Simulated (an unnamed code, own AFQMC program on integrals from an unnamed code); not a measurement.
# CH₂N (doublet): quantum Monte Carlo beside coupled cluster at distance N1–C2 = 0.975 Å, cc-pVDZ

How near does AFQMC come to the top of the ladder for CH₂N (doublet)?

Method: cc-pVDZ, frozen cores; program: unnamed code, Gaussian basis, and an in-house AFQMC program on its integrals; all values are calculated.

The runs, in order: PBE (unrestricted); r2SCAN (unrestricted); PBE0 (unrestricted); B3LYP (unrestricted); wB97M-V (unrestricted); B2PLYP (unrestricted); CCSD(T) on UHF; CCSDT(Q) on UHF; Phaseless AFQMC, CISD trial on UHF.

1 further run of the same task is left out (it didn't finish). Runs told in other sessions of the task aren't counted.

### Step 1. The geometry

The geometry derives from a PBE0/def2-TZVP stationary point (not a proven minimum). One bond is set to the value named and the two fragments are kept rigid.

4 atoms, charge 0, spin multiplicity 2.

Atoms are counted from 1 here; the program's logs count them from 0.

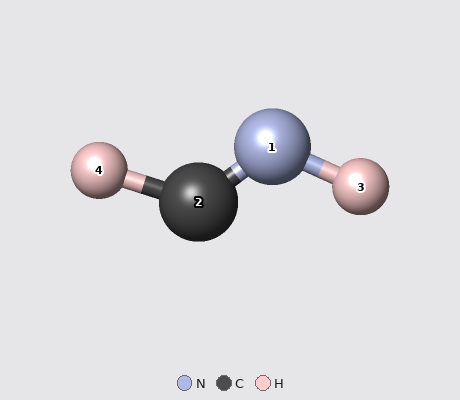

The geometry (nitrogen light blue, carbon dark grey, hydrogen pink); atoms are numbered from 1 in the order of the file.

### Step 2. PBE (unrestricted)

Input file in.yaml:

```yaml
crystal:
  periodic: [false, false, false]
  atoms:
    - {symbol: N, position_ang: [0.000000, -0.137151, 0.437003]}
    - {symbol: C, position_ang: [0.000000, 0.154794, -0.493262]}
    - {symbol: H, position_ang: [0.000000, 0.570131, 1.171681]}
    - {symbol: H, position_ang: [0.000000, -0.508766, -1.366687]}
basis:
  gaussian: {orbitals: cc-pVDZ}
magnetization: {spin_polarized: true, initial_magnetization: 1}
hamiltonian: {xc: {name: PBE}}
output: {orbitals: {seedname: orbitals}}
```

Run with:

```
dft run in.yaml --threads 1 --pin off --events-out ev --progress --plain --max-ram 1382MiB
```

Standard output:

```text
Functional definition: PBE
  name "PBE"
  cite "Perdew, Burke & Ernzerhof, Phys. Rev. Lett. 77, 3865 (1996) doi:10.1103/PhysRevLett.77.3865"
  parent pbe
  parameter kappa = 0.804
  parameter beta = 0.06672455060314922
  exchange = pbe_x(kappa = kappa, mu = beta*pi^2/3)
  correlation = pbe_c(beta = beta)
494 factors; their error is unknown
mean field evaluation 1: about -2541.2900 eV, gradient 4.0e1 eV
mean field evaluation 2: about -2534.0260 eV, gradient 5.7e1 eV
mean field evaluation 4: about -2548.4844 eV, gradient 4.0e0 eV
mean field evaluation 8: about -2548.5341 eV, gradient 2.2e-2 eV
mean field -2548.53410071 eV, -93.6569007426 hartree, gradient 4.5e-5 eV, S^2 0.751611; 0 other end points of the search recorded, 0 dependent functions left out
reference -2548.53412084 eV, -93.6569014826 hartree; 8, 7 occupied and 30, 31 virtual orbitals, 494 factors
Total energy: -2548.53412084 eV, -93.6569014826 hartree
```

Run time: 0.27 s. Hardware: 1 thread of AMD EPYC 9R45 (Zen 5), shared host.

From the report: ⟨S²⟩ of the determinant 0.752 (pure doublet: 0.75).

### Step 3. r2SCAN (unrestricted)

Edit in.yaml of step 2 so:

```diff
@@ -10,3 +10,2 @@
 magnetization: {spin_polarized: true, initial_magnetization: 1}
-hamiltonian: {xc: {name: PBE}}
-output: {orbitals: {seedname: orbitals}}
+hamiltonian: {xc: {name: r2SCAN}}
```

The command is unchanged.

Standard output:

```text
Functional definition: r2SCAN
  name "r2SCAN"
  cite "Furness, Kaplan, Ning, Perdew & Sun, J. Phys. Chem. Lett. 11, 8208 (2020) doi:10.1021/acs.jpclett.0c02405"
  cite "Furness, Kaplan, Ning, Perdew & Sun, J. Phys. Chem. Lett. 11, 9248 (2020) doi:10.1021/acs.jpclett.0c03077"
  parent r2scan
  parameter k0 = 0.174
  parameter k1 = 0.065
  parameter a1 = 4.9479
  exchange = r2scan_x(k0 = k0, k1 = k1, a1 = a1)
  correlation = r2scan_c
494 factors; their error is unknown
mean field evaluation 1: about -2544.3460 eV, gradient 3.7e1 eV
mean field evaluation 2: about -2541.6441 eV, gradient 4.5e1 eV
mean field evaluation 4: about -2550.3545 eV, gradient 2.2e0 eV
mean field evaluation 8: about -2550.3785 eV, gradient 4.9e-2 eV
mean field evaluation 16: about -2550.3625 eV, gradient 2.3e-5 eV
mean field -2550.36248976 eV, -93.7240928011 hartree, gradient 2.4e-5 eV, S^2 0.753058; 0 other end points of the search recorded, 0 dependent functions left out
reference -2550.36249655 eV, -93.7240930504 hartree; 8, 7 occupied and 30, 31 virtual orbitals, 494 factors
Total energy: -2550.36249655 eV, -93.7240930504 hartree
```

Run time: 0.51 s. Hardware: 1 thread of AMD EPYC 9R45 (Zen 5), shared host.

From the report: ⟨S²⟩ of the determinant 0.753 (pure doublet: 0.75).

### Step 4. PBE0 (unrestricted)

Edit in.yaml of step 3 so:

```diff
@@ -10,2 +10,3 @@
 magnetization: {spin_polarized: true, initial_magnetization: 1}
-hamiltonian: {xc: {name: r2SCAN}}
+hamiltonian: {xc: {name: PBE0}}
+output: {orbitals: {seedname: orbitals}}
```

Launched as before.

Standard output:

```text
Functional definition: PBE0
  name "PBE0"
  cite "Adamo & Barone, J. Chem. Phys. 110, 6158 (1999) doi:10.1063/1.478522"
  cite "Perdew, Burke & Ernzerhof, Phys. Rev. Lett. 77, 3865 (1996) doi:10.1103/PhysRevLett.77.3865"
  parent pbe
  parameter a = 0.25
  parameter kappa = 0.804
  parameter beta = 0.06672455060314922
  exchange = (1 - a)*pbe_x(kappa = kappa, mu = beta*pi^2/3) + a*exact_x
  correlation = pbe_c(beta = beta)
353 factors; integrals over basis functions are off by at most 1.3e-3 eV
mean field evaluation 1: about -2544.1127 eV, gradient 3.3e1 eV
mean field evaluation 2: about -2543.8600 eV, gradient 3.4e1 eV
mean field evaluation 4: about -2548.8343 eV, gradient 1.3e0 eV
mean field evaluation 8: about -2548.8393 eV, gradient 1.0e-2 eV
mean field evaluation 16: about -2548.8393 eV, gradient 4.9e-6 eV
mean field -2548.83927755 eV, -93.6681157846 hartree, gradient 4.9e-6 eV, S^2 0.752861; 0 other end points of the search recorded, 0 dependent functions left out
reference -2548.83929302 eV, -93.6681163531 hartree; 8, 7 occupied and 30, 31 virtual orbitals, 353 factors
Total energy: -2548.83929302 eV, -93.6681163531 hartree
```

Run time: 0.27 s. Hardware: 1 thread of AMD EPYC 9R45 (Zen 5), shared host.

From the report: ⟨S²⟩ of the determinant 0.753 (pure doublet: 0.75).

### Step 5. B3LYP (unrestricted)

Edit in.yaml of step 4 so:

```diff
@@ -10,3 +10,2 @@
 magnetization: {spin_polarized: true, initial_magnetization: 1}
-hamiltonian: {xc: {name: PBE0}}
-output: {orbitals: {seedname: orbitals}}
+hamiltonian: {xc: {name: B3LYP}}
```

Launched as before.

Standard output (excerpt; [...] marks lines left out):

```text
Functional definition: B3LYP
  name "B3LYP"
  cite "Stephens, Devlin, Chabalowski & Frisch, J. Phys. Chem. 98, 11623 (1994) doi:10.1021/j100096a001"
  cite "Becke, Phys. Rev. A 38, 3098 (1988) doi:10.1103/PhysRevA.38.3098"
  cite "Lee, Yang & Parr, Phys. Rev. B 37, 785 (1988) doi:10.1103/PhysRevB.37.785"
  cite "Vosko, Wilk & Nusair, Can. J. Phys. 58, 1200 (1980) doi:10.1139/p80-159"
[...]
353 factors; integrals over basis functions are off by at most 1.3e-3 eV
[...]
mean field -2551.94088916 eV, -93.7820979089 hartree, gradient 3.1e-5 eV, S^2 0.752389; 0 other end points of the search recorded, 0 dependent functions left out
reference -2551.94103348 eV, -93.7821032126 hartree; 8, 7 occupied and 30, 31 virtual orbitals, 353 factors
Total energy: -2551.94103348 eV, -93.7821032126 hartree
```

Wall time 0.3 s (1 thread of AMD EPYC 9R45 (Zen 5), shared host).

From the report: ⟨S²⟩ of the determinant 0.752 (pure doublet: 0.75).

### Step 6. wB97M-V (unrestricted)

Edit in.yaml of step 5 so:

```diff
@@ -10,2 +10,3 @@
 magnetization: {spin_polarized: true, initial_magnetization: 1}
-hamiltonian: {xc: {name: B3LYP}}
+hamiltonian: {xc: {name: wB97M-V}}
+output: {orbitals: {seedname: orbitals}}
```

The command is unchanged.

Standard output (excerpt; [...] marks lines left out):

```text
Functional definition: wB97M-V
  name "wB97M-V"
  cite "Mardirossian & Head-Gordon, J. Chem. Phys. 144, 214110 (2016) doi:10.1063/1.4952647"
  cite "Becke, J. Chem. Phys. 107, 8554 (1997) doi:10.1063/1.475007"
  cite "Vydrov & Van Voorhis, J. Chem. Phys. 133, 244103 (2010) doi:10.1063/1.3521275"
  # Of w^i u^j: cxij and so on, Table III.
[...]
  gx(w, u) = 1 - cx + cx01*u + cx10*w
  gss(w, u) = css00 + css04*u^4 + css10*w + css20*w^2 + css43*w^4*u^3
  gos(w, u) = cos00 + cos10*w + (cos20 + cos21*u)*w^2 + (cos60 + cos61*u)*w^6
[...]
      + integral(e_c_pw_mod_opposite_spin*gos(b97_w_opposite, b97_u_opposite)) + vv10(b, c)
353 factors; integrals over basis functions are off by at most 1.3e-3 eV
109 factors; integrals over basis functions are off by at most 5.4e-6 eV
[...]
mean field -2550.76763228 eV, -93.7389815141 hartree, gradient 5.9e-5 eV, S^2 0.751746; 0 other end points of the search recorded, 0 dependent functions left out
reference -2550.76765595 eV, -93.7389823839 hartree; 8, 7 occupied and 30, 31 virtual orbitals, 353 factors
Total energy: -2550.76765595 eV, -93.7389823839 hartree
```

Wall time 0.87 s (1 thread of AMD EPYC 9R45 (Zen 5), shared host).

From the report: ⟨S²⟩ of the determinant 0.752 (pure doublet: 0.75).

### Step 7. B2PLYP (unrestricted)

Edit in.yaml of step 6 so:

```diff
@@ -10,3 +10,3 @@
 magnetization: {spin_polarized: true, initial_magnetization: 1}
-hamiltonian: {xc: {name: wB97M-V}}
-output: {orbitals: {seedname: orbitals}}
+hamiltonian: {xc: {name: B2PLYP}}
+correlation: {electrons: outside_noble_gas}
```

Launched as before.

Standard output (excerpt; [...] marks lines left out):

```text
Functional definition: B2PLYP
  name "B2PLYP"
  cite "Grimme, J. Chem. Phys. 124, 034108 (2006) doi:10.1063/1.2148954"
  cite "Becke, Phys. Rev. A 38, 3098 (1988) doi:10.1103/PhysRevA.38.3098"
  cite "Lee, Yang & Parr, Phys. Rev. B 37, 785 (1988) doi:10.1103/PhysRevB.37.785"
[...]
353 factors; integrals over basis functions are off by at most 1.3e-3 eV
[...]
mean field -2546.84139862 eV, -93.5946950883 hartree, gradient 1.3e-6 eV, S^2 0.754900; 0 other end points of the search recorded, 0 dependent functions left out
2 core orbitals not correlated: weight in the atoms' cores, before any rotation towards them, 1.000 or more for the frozen orbitals, at most 0.000 for the correlated occupied ones
reference -2546.84149151 eV, -93.5946985020 hartree; 6, 5 occupied and 30, 31 virtual orbitals, 353 factors
second order -8.48246685 eV of doubles, -0.00000000 eV of singles
Total energy: -2549.13175756 eV, -93.6788642269 hartree
```

Run time: 0.33 s. Hardware: 1 thread of AMD EPYC 9R45 (Zen 5), shared host.

From the report: ⟨S²⟩ of the determinant 0.755 (pure doublet: 0.75).

### Step 8. CCSD(T) on UHF

Edit in.yaml of step 7 so:

```diff
@@ -10,3 +10,2 @@
 magnetization: {spin_polarized: true, initial_magnetization: 1}
-hamiltonian: {xc: {name: B2PLYP}}
-correlation: {electrons: outside_noble_gas}
+correlation: {method: ccsd_t, electrons: outside_noble_gas, hamiltonian_folder: ham}
```

The command is unchanged.

Standard output (excerpt; [...] marks lines left out):

```text
Functional definition: HF
  name "HF"
  cite "Fock, Z. Phys. 61, 126 (1930) doi:10.1007/BF01340294"
  parent pbe
[...]
353 factors; integrals over basis functions are off by at most 1.3e-3 eV
[...]
mean field -2536.75178419 eV, -93.2239085970 hartree, gradient 4.2e-6 eV, S^2 0.759881; 0 other end points of the search recorded, 0 dependent functions left out
2 core orbitals not correlated: weight in the atoms' cores, before any rotation towards them, 1.000 or more for the frozen orbitals, at most 0.000 for the correlated occupied ones
reference -2536.75178419 eV, -93.2239085970 hartree; 6, 5 occupied and 30, 31 virtual orbitals, 353 factors
second order -6.95980576 eV of doubles, -0.00000000 eV of singles
cycle   1  -7.28392336 eV  change   -3.2e-1 eV  update   5.4e-2
[...]
cycle  10  -7.51000899 eV  change   -8.3e-6 eV  update   9.5e-6
perturbative correction -0.20755273 eV, -0.0076274221 hartree
Total energy: -2544.46934591 eV, -93.5075237591 hartree
```

It took 0.45 s on 1 thread of AMD EPYC 9R45 (Zen 5), shared host.

From the report: ⟨S²⟩ of the determinant 0.760 (pure doublet: 0.75); correlation -7.7176 eV; T1 0.014; largest double amplitude 0.06.

This run also writes the integrals to the folder ham.

### Step 9. CCSDT(Q) on UHF

Edit in.yaml of step 8 so:

```diff
@@ -10,2 +10,2 @@
 magnetization: {spin_polarized: true, initial_magnetization: 1}
-correlation: {method: ccsd_t, electrons: outside_noble_gas, hamiltonian_folder: ham}
+correlation: {method: ccsdt_q, electrons: outside_noble_gas}
```

The command is unchanged.

Standard output (excerpt; [...] marks lines left out):

```text
Functional definition: HF
  name "HF"
  cite "Fock, Z. Phys. 61, 126 (1930) doi:10.1007/BF01340294"
  parent pbe
[...]
697 factors; integrals over basis functions are off by at most 1.5e-7 eV
[...]
mean field -2536.75182748 eV, -93.2239101876 hartree, gradient 4.2e-6 eV, S^2 0.759881; 0 other end points of the search recorded, 0 dependent functions left out
2 core orbitals not correlated: weight in the atoms' cores, before any rotation towards them, 1.000 or more for the frozen orbitals, at most 0.000 for the correlated occupied ones
reference -2536.75182748 eV, -93.2239101876 hartree; 6, 5 occupied and 30, 31 virtual orbitals, 697 factors
second order -6.95981619 eV of doubles, -0.00000000 eV of singles
cycle   1  -7.28391421 eV  change   -3.2e-1 eV  update   6.4e-2
[...]
cycle  14  -7.73072482 eV  change   -1.4e-7 eV  update   1.1e-6
perturbative correction -0.01453755 eV, -0.0005342452 hartree
Total energy: -2544.49708985 eV, -93.5085433298 hartree
```

Run time: 8.5 s. Hardware: 1 thread of AMD EPYC 9R45 (Zen 5), shared host; peak memory 0.34 GiB.

From the report: ⟨S²⟩ of the determinant 0.760 (pure doublet: 0.75); correlation -7.7453 eV; T1 0.014; largest double amplitude 0.07.

### Step 10. Phaseless AFQMC, CISD trial on UHF

It reads the integrals that the CCSD(T) run on this determinant wrote.

Run with:

```
afqmc ham --method phaseless --trial cisd --walkers 60 --populations 1 --least-time 40 --time-step 0.005 --steps-per-block 50 --equilibration-blocks 28 --max-blocks 300 --target-error 0.0004 --factor-cut 1e-05 --start spin_pure --seed 1200 --release-times 0.24,0.51,0.99,1.62,2.4 --release-step 0.03 --release-every 4 --taylor-order 6
```

Standard output:

```text
orbitals 36  electrons 6 5  factors 294 of 353
reference energy -93.22390860 Eh
CCSD correlation -0.27598761 Eh in 11 cycles, weight of the determinant in the CISD state 0.9079
energy of the start -93.499516 Eh
 block  time / (1/Eh)  mean weight  energy / Eh
     1     0.250  0.9972  -93.496884
     2     0.500  0.9979  -93.501978
     3     0.750  0.9996  -93.500282
     4     1.000  0.9978  -93.501648
     5     1.250  1.0043  -93.508572
     6     1.500  1.0014  -93.513649
     7     1.750  1.0018  -93.506832
     8     2.000  1.0014  -93.505989
     9     2.250  0.9999  -93.513553
    10     2.500  1.0010  -93.511439
    17     4.250  0.9988  -93.507533
    25     6.250  1.0006  -93.508206
    33     8.250  0.9989  -93.512031
    41    10.250  0.9974  -93.506349
    49    12.250  1.0015  -93.509426
    57    14.250  0.9996  -93.506756
    65    16.250  0.9994  -93.506765
    73    18.250  1.0004  -93.507299
    81    20.250  1.0021  -93.510188
    89    22.250  1.0008  -93.512031
    97    24.250  0.9989  -93.505512
   105    26.250  0.9978  -93.508491
   113    28.250  1.0031  -93.514944
   121    30.250  1.0003  -93.503635
   129    32.250  1.0027  -93.507018
   137    34.250  0.9991  -93.511338
   145    36.250  1.0012  -93.502684
   153    38.250  0.9988  -93.504300
   161    40.250  1.0005  -93.509021
   169    42.250  0.9981  -93.510476
   177    44.250  1.0019  -93.502651
   185    46.250  0.9994  -93.512167
   193    48.250  1.0022  -93.503296
   201    50.250  1.0023  -93.519886
   209    52.250  1.0011  -93.511732
   217    54.250  0.9997  -93.505484
   225    56.250  0.9991  -93.508784
   233    58.250  1.0009  -93.500758
   241    60.250  0.9999  -93.504546
   249    62.250  0.9989  -93.519068
   257    64.250  1.0011  -93.517359
   265    66.250  1.0003  -93.509729
   273    68.250  1.0007  -93.518471
   281    70.250  1.0010  -93.505992
   289    72.250  1.0010  -93.508748
   297    74.250  1.0001  -93.509183
   305    76.250  1.0000  -93.503918
   313    78.250  0.9977  -93.505958
   321    80.250  0.9994  -93.505038
blocks merged  error / Eh  count
     1  0.000306  300
     2  0.000351  150
     4  0.000424  75
     8  0.000479  37
    16  0.000448  18
    32  0.000351  9
released: time / (1/Eh)  energy / Eh  error  mean overlap
  0.24  -93.508448  0.000428  0.9925
  0.51  -93.508634  0.000392  0.9946
  0.99  -93.508433  0.000354  0.9948
  1.62  -93.508928  0.000536  0.9946
  2.40  -93.508780  0.000758  0.9751
energy -93.508638 +/- 0.000479 Eh
```

Energy -2544.4997 ± 0.0130 eV. Caveats: constraint bias not in the error.

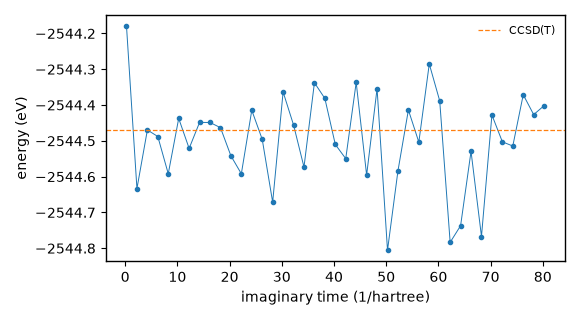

Block energies along the walk.

### Step 11. AFQMC on the ladder

On the UHF determinant, counted from CCSDT(Q) (a yardstick, not exact):

| level | energy (eV) | from CCSDT(Q) (kJ/mol) | statistical error (kJ/mol) |
| --- | --- | --- | --- |
| HF | -2536.7518 | +747.3 |  |
| MP2 | -2543.7116 | +75.8 |  |
| CCSD | -2544.2618 | +22.7 |  |
| CCSD(T) | -2544.4693 | +2.7 |  |
| CCSDT(Q) | -2544.4971 | 0.0 |  |
| Phaseless AFQMC, CISD trial, step 0.005, 60 walkers | -2544.4997 | -0.2 | 1.3 |

The functionals' totals stand on their own zeros and serve differences with other points: PBE -2548.534 eV; r2SCAN -2550.362 eV; PBE0 -2548.839 eV; B3LYP -2551.941 eV; wB97M-V -2550.768 eV; B2PLYP -2549.132 eV.

### Step 12. Summary of results

```
                                        quantity              value
                    CCSD(T) on UHF from CCSDT(Q)        +2.7 kJ/mol
Phaseless AFQMC, CISD trial on UHF from CCSDT(Q)  -0.2 ± 1.3 kJ/mol
```

In words: On UHF the phaseless walk with the CISD trial lies -0.2 kJ/mol from CCSDT(Q), within three error bars. Error bars are statistical and leave out the constraint, the time step and what remains of the start.
